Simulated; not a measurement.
# ZnIr2O4: structure and electronic properties, part 3 of 4

The task, for ZnIr2O4: relax cell and atoms, compute bands, density of states and charges and locate the band edges and the effective masses.

DFT PBE, scalar-relativistic, plane waves, PAW.

## (4) Static run: bands, density of states and charges

File input.yaml:

```yaml
crystal:
  lattice:
    - [0.0, 4.3648232348, 4.3648232348]
    - [4.3648232348, 0.0, 4.3648232348]
    - [4.3648232348, 4.3648232348, 0.0]
  atoms:
    - { symbol: Zn, position: [0.75, 0.75, 0.75] }
    - { symbol: Zn, position: [0.5, 0.5, 0.5] }
    - { symbol: Ir, position: [0.125, 0.125, 0.625] }
    - { symbol: Ir, position: [0.125, 0.625, 0.125] }
    - { symbol: Ir, position: [0.625, 0.125, 0.125] }
    - { symbol: Ir, position: [0.125, 0.125, 0.125] }
    - { symbol: O, position: [0.3633454449, 0.3633454449, 0.9099636654] }
    - { symbol: O, position: [0.3633454449, 0.9099636654, 0.3633454449] }
    - { symbol: O, position: [0.9099636654, 0.3633454449, 0.3633454449] }
    - { symbol: O, position: [0.3633454449, 0.3633454449, 0.3633454449] }
    - { symbol: O, position: [0.8866545551, 0.8866545551, 0.3400363346] }
    - { symbol: O, position: [0.8866545551, 0.3400363346, 0.8866545551] }
    - { symbol: O, position: [0.3400363346, 0.8866545551, 0.8866545551] }
    - { symbol: O, position: [0.8866545551, 0.8866545551, 0.8866545551] }
basis:
  ecutwfc: 420
kpoints:
  mp_grid: { grid: [8, 8, 8] }
  band_path:
    path:
      - [[0.0, 0.0, 0.0], [0.5, 0.0, 0.5], [0.625, 0.25, 0.625]]
      - [[0.375, 0.375, 0.75], [0.0, 0.0, 0.0], [0.5, 0.5, 0.5], [0.5, 0.25, 0.75], [0.5, 0.0, 0.5]]
    npoints: 10
hamiltonian:
  xc: pbe
scf:
  occupations: { method: gaussian, width: 0.02 }
  n_extra_bands: 35
output:
  forces: true
  stress: true
  eigenvalues: true
  populations: true
  dos: { projected: true, de: 0.02, nscf_kmesh: { grid: [12, 12, 12] } }
  bader: false
  write_density: true
  write_potential: true
  elf: true
  volumetric_format: npy
```

On the command line:

```
$ dft run input.yaml --threads 4 --pin off --max-ram 10240MiB --backend cpu --events-out ev --progress --plain --runs-dir out
```

The log of the run:

```text
Warning: RAYON_NUM_THREADS=4 ignored (pool sized by the plan → 4); use --threads N
scf.n_extra_bands = 35 over 70 filled bands (N_el = 140.0): the run solves 105 bands
Engine: dft, aarch64-unknown-linux-gnu
Pseudopotentials: kind: paw
Pseudopotential: Zn, paw, valence charge 12, recommended cutoff 420 eV (normal), Zn.paw
Pseudopotential: Ir, paw, valence charge 17, recommended cutoff 420 eV (normal), Ir.paw
Pseudopotential: O, paw, valence charge 6, recommended cutoff 420 eV (normal), O.paw
Functional definition: PBE
  parameter kappa = 0.804
  parameter beta = 0.06672455060314922
  exchange = pbe_x(kappa = kappa, mu = beta*pi^2/3)
  correlation = pbe_c(beta = beta)
Crystal: 14 atoms, lattice volume = 166.314 Å³
Basis set: ecut = 420 eV, 3287 PW (Γ), exchange–correlation on 90×90×90 points (8 copies of the dense FFT grid, shifted against one another)
Bands: 105, of which v1, the nominal top of the filled ones, is band 70 counted from 1 (69 counted from 0)
Symmetry: 48 space group operations
Space group: Fd-3m (ITA 227), of the structure as read, at distance tolerance 5.5e-5 Å
k-points: 29 of 512
Non-local potential: Zn, projectors of the file, l = 0: 2, l = 1: 2, l = 2: 3, l = 3: 1
Non-local potential: Ir, projectors of the file, l = 0: 3, l = 1: 2, l = 2: 2, l = 3: 1
Non-local potential: O, projectors of the file, l = 0: 2, l = 1: 2, l = 2: 1
PAW form: soft (Blöchl's): semilocal exchange-correlation on the pseudo side does not see the compensation charge
PAW one-centre angular grid: Zn, 590 points (default); XC on 64 Gauss nodes
PAW one-centre angular grid: Ir, 590 points (default); XC on 64 Gauss nodes
PAW one-centre angular grid: O, 110 points (default); XC on 64 Gauss nodes
Initial density: superposition of atomic densities (neutral atoms: chi_scale 0, normalization atom), corrected by the library's trained network
Initial wavefunctions: pseudopotential atomic-orbital guess
Functional: x = pbe(κ = 0.804, μ = 0.2195149727645171), c = pbe(β = 0.06672455060314922)
SCF iter   1: F=—  HF=-58907.942850 eV  |F-HF|=—  |Δ(HF+E_count)|=         —  Δρ=4.45e-3  dr2=2.53e-2  ethr=1.77e-3  ⟨swp⟩=6.0  Hψ=12364  notcnv=0  defer=78
preconditioner: auto → Resta (q_TF=auto, 2.651 Å⁻¹)  ε∞=4.8  [insulator: Δε(μ)=0.513 eV  Ē_g=15.432 eV  σ=0.020 eV  W_gap=1.00  n_scr=58 (ndim 8)  ℏωp=29.9 eV  f_vac=0.063  D(μ)=0.00/eV (n_scr^D=0)  ε∞_Penn≈4.8]
SCF iter   2: F=—  HF=-58907.942227 eV  |F-HF|=—  |Δ(HF+E_count)|=   6.22e-4  Δρ=2.43e-3  dr2=4.25e-3  ethr=1.81e-5  ⟨swp⟩=2.2  Hψ=5101  notcnv=0  defer=768
SCF iter   3: F=—  HF=-58907.942752 eV  |F-HF|=—  |Δ(HF+E_count)|=   5.25e-4  Δρ=1.04e-3  dr2=1.19e-3  ethr=3.04e-6  ⟨swp⟩=2.0  Hψ=3834  notcnv=0  defer=768
SCF iter   4: F=—  HF=-58907.942893 eV  |F-HF|=—  |Δ(HF+E_count)|=   1.41e-4  Δρ=2.54e-4  dr2=1.10e-4  ethr=8.52e-7  ⟨swp⟩=2.0  Hψ=3592  notcnv=0  defer=768
SCF iter   5: F=—  HF=-58907.942962 eV  |F-HF|=—  |Δ(HF+E_count)|=   6.90e-5  Δρ=8.83e-5  dr2=1.19e-5  ethr=7.88e-8  ⟨swp⟩=2.0  Hψ=3496  notcnv=0  defer=768
SCF iter   6: F=—  HF=-58907.943191 eV  |F-HF|=—  |Δ(HF+E_count)|=   2.29e-4  Δρ=5.18e-5  dr2=2.57e-6  ethr=8.47e-9  ⟨swp⟩=2.0  Hψ=3535  notcnv=0  defer=768
SCF iter   7: F=—  HF=-58907.943190 eV  |F-HF|=—  |Δ(HF+E_count)|=   3.78e-7  Δρ=1.57e-5  dr2=3.45e-7  ethr=1.83e-9  ⟨swp⟩=2.0  Hψ=3494  notcnv=0  defer=768
SCF iter   8: F=-58907.943191 eV  HF=-58907.943191 eV  |F-HF|=3.93e-8  |Δ(HF+E_count)|=   3.64e-7  Δρ=3.76e-6  dr2=2.24e-8  ethr=7.14e-11  ⟨swp⟩=14.1  Hψ=23023  notcnv=0
SCF 1 converged in 8 iterations: F = -58907.943191 eV  dr2 = 2.24e-8
NSCF: frozen V_eff on 62 k-points
NSCF: frozen V_eff on 72 k-points
SCF converged after 8 iterations
Free energy (F): -58907.943191 eV
Harris-Foulkes:  -58907.943191 eV  (|F-HF|=3.93e-8)
Internal energy: -58907.943191 eV  (E = F + TS)
E sigma→0 (E₀):  -58907.943191 eV
Fermi energy:    13.216032 eV
--- Per-component energies (eV) ---
  E_band       = -841.151477
  E_kinetic    = 4152.891284
  E_local      = -13056.830641  (includes V_loc(G=0)·N_el)
  E_nonlocal   = 1920.873076
  E_hartree    = 5103.623427
  E_xc         = -1924.107348
  E_vxc        = -2041.142200  (∫ρ·V_xc dr)
  E_paw        = -41824.636285  (= ΣΔE_a)
  E_vpaw       = -2024.204425  (= ΣTr[D̂ρ^β])
  E_aug_tail   = 0.018386  (compensation charges beyond the density's cutoff)
  E_ewald      = -13279.775089
  E_smearing   = -0.000000  (= −TS)
  E_closure    = -0.000000  (closes the sum)
  Σ components = -58907.943191   (vs F -58907.943191, Δ=0.00e0)
--- Forces (eV/Å), atoms counted from 1 ---
  atom   1  Zn    -0.00000000     0.00000000     0.00000000
  atom   2  Zn     0.00000000    -0.00000000    -0.00000000
  atom   3  Ir     0.00000000    -0.00000000    -0.00000000
  atom   4  Ir     0.00000000    -0.00000000     0.00000000
  atom   5  Ir     0.00000000    -0.00000000     0.00000000
  atom   6  Ir     0.00000000    -0.00000000     0.00000000
  atom   7  O      0.00360980     0.00360980    -0.00360980
  atom   8  O      0.00360980    -0.00360980     0.00360980
  atom   9  O     -0.00360980     0.00360980     0.00360980
  atom  10  O     -0.00360980    -0.00360980    -0.00360980
  atom  11  O     -0.00360980    -0.00360980     0.00360980
  atom  12  O     -0.00360980     0.00360980    -0.00360980
  atom  13  O      0.00360980    -0.00360980    -0.00360980
  atom  14  O      0.00360980     0.00360980     0.00360980
  max |Σ_I F_I| component: 4.12e-17 eV/Å
--- Stress (GPa, compression-positive) ---
       -0.023439      -0.000000       0.000000
       -0.000000      -0.023439      -0.000000
        0.000000      -0.000000      -0.023439
  P = ⅓ Tr σ = -0.0234 GPa (-0.234 kbar)
--- Band table (eV; the first three rows and the last of 29) ---
  k-point 0: bands = ["-78.9545", "-78.9471", "-78.9471", "-78.9471", "-36.1116", "-35.9664", "-35.9664", "-35.9664", "-35.8701", "-35.8701", "-35.8429", "-35.8429", "-35.8429", "-35.8096", "-35.8096", "-35.8096", "-7.6587", "-6.7156", "-6.7156", "-6.7156", "-6.3646", "-6.2010", "-6.2010", "-6.2010", "3.7534", "4.8911", "4.8911", "4.8911", "5.5894", "5.5894", "5.5894", "5.7031", "5.7031", "5.8072", "5.8072", "5.8335", "5.9408", "5.9408", "5.9408", "6.5360", "6.5360", "6.6658", "6.6658", "6.6658", "7.5922", "7.5922", "8.0204", "8.0204", "8.0204", "8.4232", "8.4232", "8.4232", "8.7758", "8.7758", "8.7758", "9.6691", "9.6691", "9.6691", "10.4286", "10.4286", "11.0824", "11.8059", "11.8059", "11.8059", "12.8302", "12.8302", "12.8302", "12.8760", "12.8760", "12.8760", "13.4475", "15.5982", "15.5982", "15.5982", "15.9183", "15.9183", "16.0889", "16.0889", "16.0889", "16.2473", "18.6390", "18.6390", "18.6390", "19.2207", "19.2207", "19.2207", "20.0806", "22.2074", "22.2074", "22.2074", "23.0060", "23.0060", "23.2804", "25.1155", "25.1155", "25.1155", "27.3739", "27.3739", "27.7479", "28.2536", "28.2536", "28.5683", "28.5683", "28.5683", "28.7779"]
  k-point 1: bands = ["-78.9543", "-78.9473", "-78.9471", "-78.9471", "-36.1067", "-35.9674", "-35.9647", "-35.9647", "-35.8693", "-35.8693", "-35.8468", "-35.8432", "-35.8432", "-35.8118", "-35.8118", "-35.8096", "-7.6207", "-6.7195", "-6.7010", "-6.7010", "-6.3906", "-6.2200", "-6.2170", "-6.2170", "3.8356", "4.9398", "4.9398", "4.9590", "5.5515", "5.5734", "5.5734", "5.6733", "5.6733", "5.8355", "5.8355", "5.8690", "5.9750", "5.9863", "5.9863", "6.5286", "6.5286", "6.6454", "6.6709", "6.6709", "7.4621", "7.4621", "7.9408", "8.1220", "8.1220", "8.2836", "8.3626", "8.3626", "8.7087", "8.7087", "8.8122", "9.3374", "9.6098", "9.6098", "10.5837", "10.5837", "11.2224", "11.8482", "11.8482", "11.8828", "12.7968", "12.7968", "12.8300", "12.8444", "12.8642", "12.8642", "13.6908", "15.3854", "15.5648", "15.5648", "15.8599", "15.8599", "16.0286", "16.0286", "16.0587", "16.5369", "18.5685", "18.6506", "18.6506", "19.2430", "19.4796", "19.4796", "20.2670", "22.1309", "22.2085", "22.2085", "23.1014", "23.1014", "23.4464", "24.6282", "24.9666", "24.9666", "27.2519", "27.2519", "28.0471", "28.0471", "28.1017", "28.4338", "28.4338", "28.5744", "28.6505"]
  k-point 2: bands = ["-78.9537", "-78.9479", "-78.9471", "-78.9471", "-36.0937", "-35.9709", "-35.9605", "-35.9605", "-35.8668", "-35.8668", "-35.8568", "-35.8443", "-35.8443", "-35.8175", "-35.8175", "-35.8096", "-7.5155", "-6.7311", "-6.6609", "-6.6609", "-6.4863", "-6.2604", "-6.2604", "-6.2443", "4.0618", "5.0588", "5.0588", "5.1146", "5.4618", "5.5254", "5.5254", "5.6465", "5.6465", "5.9071", "5.9071", "5.9429", "6.0897", "6.0897", "6.1259", "6.4782", "6.4782", "6.5982", "6.7265", "6.7265", "7.2383", "7.2383", "7.5713", "7.9213", "7.9213", "8.1220", "8.4308", "8.4308", "8.6519", "8.6935", "8.6935", "8.8977", "9.5035", "9.5035", "10.8713", "10.8713", "11.4919", "11.9632", "11.9632", "11.9795", "12.6862", "12.6862", "12.7557", "12.8295", "12.8561", "12.8561", "14.3109", "15.1409", "15.4843", "15.4843", "15.6820", "15.6820", "15.9434", "15.9434", "15.9851", "16.7927", "18.5354", "18.7174", "18.7174", "19.4276", "20.0813", "20.0813", "20.6043", "22.0811", "22.2227", "22.2227", "23.3382", "23.3382", "23.3908", "24.0838", "24.5633", "24.5633", "26.8390", "26.8390", "27.5440", "27.5440", "28.0395", "28.3202", "28.5119", "28.5119", "28.8637"]
  k-point 28: bands = ["-78.9508", "-78.9508", "-78.9471", "-78.9471", "-36.0276", "-36.0276", "-35.9423", "-35.9423", "-35.8716", "-35.8716", "-35.8538", "-35.8538", "-35.8357", "-35.8357", "-35.8245", "-35.8245", "-7.0064", "-7.0064", "-6.6019", "-6.6019", "-6.4664", "-6.4664", "-6.3727", "-6.3727", "4.9148", "4.9148", "5.2468", "5.2468", "5.6057", "5.6057", "5.6373", "5.6373", "5.7777", "5.7777", "5.8689", "5.8689", "6.1347", "6.1347", "6.4731", "6.4731", "6.5831", "6.5831", "7.1537", "7.1537", "7.2098", "7.2098", "7.3429", "7.3429", "7.4091", "7.4091", "8.0551", "8.0551", "8.4131", "8.4131", "8.6839", "8.6839", "8.7532", "8.7532", "11.7286", "11.7286", "11.8347", "11.8347", "12.3801", "12.3801", "12.3983", "12.3983", "12.9099", "12.9099", "12.9646", "12.9646", "14.2327", "14.2327", "15.0195", "15.0195", "15.5760", "15.5760", "15.7574", "15.7574", "17.3000", "17.3000", "18.2966", "18.2966", "20.3352", "20.3352", "20.5605", "20.5605", "21.9933", "21.9933", "22.6187", "22.6187", "23.3174", "23.3174", "23.5800", "23.5800", "24.7521", "24.7521", "25.6392", "25.6392", "26.5472", "26.5472", "27.1033", "27.1033", "27.8747", "27.8747", "28.7644"]
--- Löwdin populations: 14 sites ---
  site symbol       q [e]
     0     Zn     10.6073
     1     Zn     10.6073
     2     Ir     15.9384
     3     Ir     15.9384
     4     Ir     15.9384
     5     Ir     15.9384
     6      O      6.7925
     7      O      6.7925
     8      O      6.7925
     9      O      6.7925
    10      O      6.7925
    11      O      6.7925
    12      O      6.7925
    13      O      6.7925
  spilling = 0.004937 (of n_electrons = 140.000000)
```

It took 35 s on 4 threads of Arm Neoverse V2, shared host; peak memory 1.2 GiB.

Per atom:

```
atom  Löwdin electrons
 Zn1             10.61
 Zn2             10.61
 Ir3             15.94
 Ir4             15.94
 Ir5             15.94
 Ir6             15.94
  O7              6.79
  O8              6.79
  O9              6.79
 O10              6.79
 O11              6.79
 O12              6.79
 O13              6.79
 O14              6.79
```

The Löwdin counts miss 0.69 of the 140 electrons, which the atomic orbitals do not span, so they are no charges.

From bands.tsv, the levels nearest the gap at the path's corners, in eV from the valence-band top:

| point | band 67 | band 68 | band 69 | band 70 | band 71 | band 72 | band 73 | band 74 |
| --- | --- | --- | --- | --- | --- | --- | --- | --- |
| Γ | -0.15 | -0.11 | -0.11 | -0.11 | 0.47 | 2.62 | 2.62 | 2.62 |
| X | -0.17 | -0.17 | 0.00 | 0.00 | 0.81 | 0.81 | 2.06 | 2.06 |
| U | -0.16 | -0.07 | -0.04 | -0.03 | 1.15 | 1.26 | 2.11 | 2.14 |
| K | -0.16 | -0.07 | -0.04 | -0.03 | 1.15 | 1.26 | 2.11 | 2.14 |
| Γ | -0.15 | -0.11 | -0.11 | -0.11 | 0.47 | 2.62 | 2.62 | 2.62 |
| L | -0.39 | -0.15 | -0.13 | -0.13 | 1.94 | 2.40 | 2.40 | 2.43 |
| W | -0.07 | -0.07 | -0.02 | -0.02 | 1.25 | 1.25 | 2.04 | 2.04 |
| X | -0.17 | -0.17 | 0.00 | 0.00 | 0.81 | 0.81 | 2.06 | 2.06 |

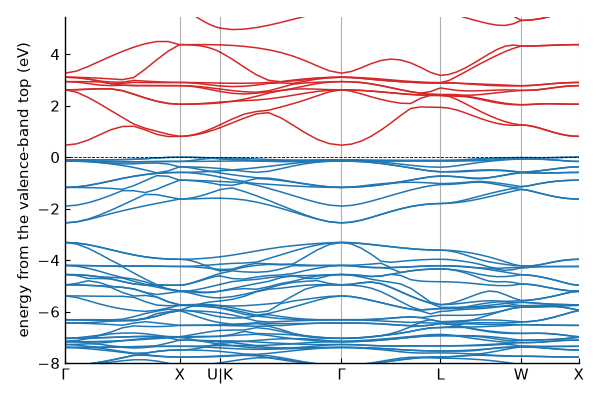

Bands along the path; filled bands blue, empty bands red. Deeper bands lie below the window drawn.

States per cell in windows of 1 eV, from dos.tsv and pdos.tsv (zero at the valence-band top):

```csv
from,to,total,Zn 3d,Ir 5d,O 2p
-8,-7,20.04,8.41,2.40,8.21
-7,-6,17.76,6.56,3.10,7.53
-6,-5,11.68,2.71,1.91,6.50
-5,-4,13.06,1.55,1.31,9.70
-4,-3,3.11,0.25,0.19,2.61
-3,-2,0.53,0.00,0.45,0.08
-2,-1,6.54,0.02,5.13,1.08
-1,0,16.93,0.05,13.83,2.62
0,1,0.26,0.00,0.09,0.03
1,2,3.47,0.01,1.39,0.61
2,3,12.56,0.02,7.38,3.92
3,4,2.23,0.00,0.61,0.69
4,5,1.51,0.00,0.26,0.45
5,6,3.88,0.00,0.19,0.49
```

A further 50 or so states lie below the table's range.

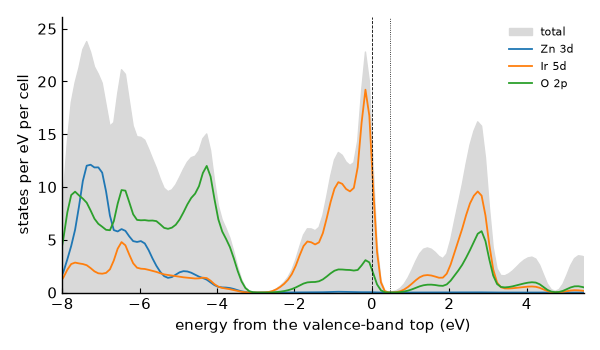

Total and projected density of states, smoothed over about 0.40 eV. The dotted line marks the lowest empty level found on the path.

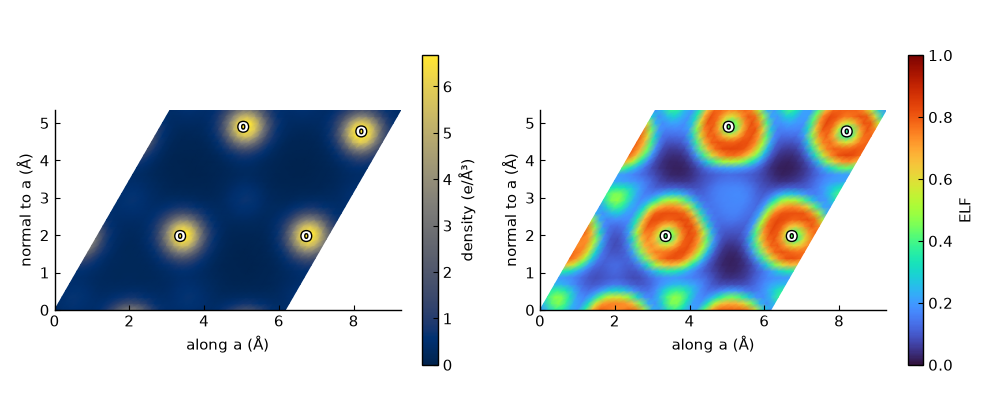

Density (left) and ELF (right) in a lattice plane of the grid's cell (edges 6.17 and 6.17 Å, at 0.340 of the third edge), which holds O. Only atoms in the plane are labelled. Both are smooth fields of the valence electrons: close to the nuclei they are not physical.

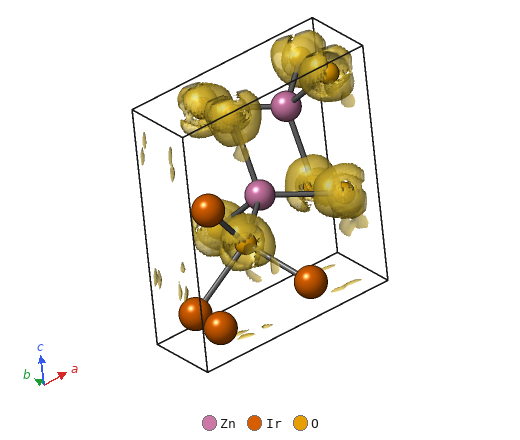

Surface of ELF = 0.79, drawn in one cell.

Outside the cores ELF peaks at 0.85 in the shell around O, 0.6 Å from O; 0.85 on the O–Zn line, 0.7 Å from O; 0.83 beside O, off the lines to its neighbours, 0.6 Å from O.

(Continued in part 4 of 4.)
